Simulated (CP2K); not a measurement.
System: ZnS, space group P6_3mc (No. 186).

Structure:
```yaml
crystal:
  lattice:
    - [3.81100, 0.00000, 0.00000]
    - [-1.90550, 3.30042, 0.00000]
    - [0.00000, 0.00000, 6.23400]
  atoms:
    - { symbol: Zn, position: [0.66667, 0.33333, 0.50000] }
    - { symbol: Zn, position: [0.33333, 0.66667, 0.00000] }
    - { symbol: S, position: [0.66667, 0.33333, 0.88500] }
    - { symbol: S, position: [0.33333, 0.66667, 0.38500] }
```

Calculation (CP2K 2026.2): DFT in Gaussian orbitals with a plane-wave density, no spin polarisation; energies at scaled volumes of the given cell, shape and fractions fixed, counted from the fit's minimum, third-order Birch-Murnaghan fit. Level: PBEsol.

k mesh 8×8×5; occupations Fermi–Dirac; smearing width 0.05 eV; potentials GTH PBE with UZH TZVP basis; density cutoff 6123 eV; program settings ngrids 4, basis sets Zn TZVP-MOLOPT-PBE-GTH-q12, basis sets S TZVP-MOLOPT-PBE-GTH-q6, cutoff ry 450 Ry, rel cutoff ry 60 Ry.

What does the calculation give for the energy and pressure against volume? The volume takes the values 18.43, 18.82, 19.21, 19.60, 19.99, 20.39, 20.78 Å³/atom.

A third-order Birch–Murnaghan fit gives V0 = 19.50 Å³/atom, B0 = 82.4 GPa and B′ = 3.6. The energy is 16.38 meV/atom at volume 18.43 Å³/atom and 19.48 meV/atom at 20.78 Å³/atom; the lowest computed point is at volume 19.60 Å³/atom (0.12 meV/atom), in a single well. The pressure falls from 4.84 GPa at volume 18.43 Å³/atom to −4.51 GPa at 20.78 Å³/atom, and changes sign near 19.46 Å³/atom.

```csv
volume (Å³/atom),energy (meV/atom),pressure (GPa)
18.43,16.38,4.84
18.82,7.02,2.85
19.21,0.63,1.03
19.60,0.12,-0.58
19.99,3.19,-2.06
20.39,9.84,-3.35
20.78,19.48,-4.51
```

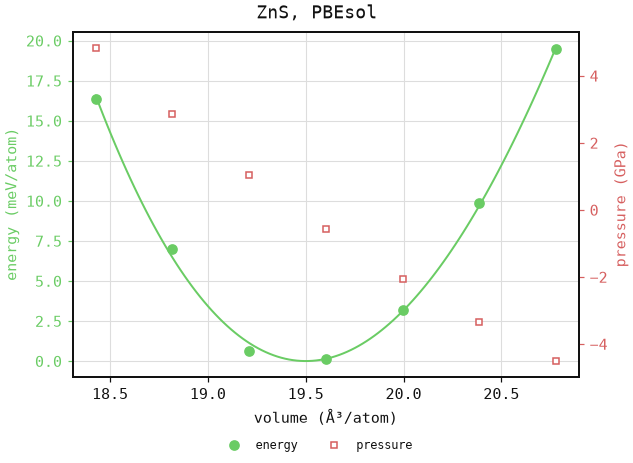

Caveats: shape and atomic fractions are frozen while scaling, which makes layered, chain and framework solids too stiff.

The PBEsol equation of state behind this (4 atoms in its input) took 5.8 min of wall time on 4 threads of Intel Xeon Platinum 8259CL (Skylake/Cascade Lake). The host was shared, so the time is rough.
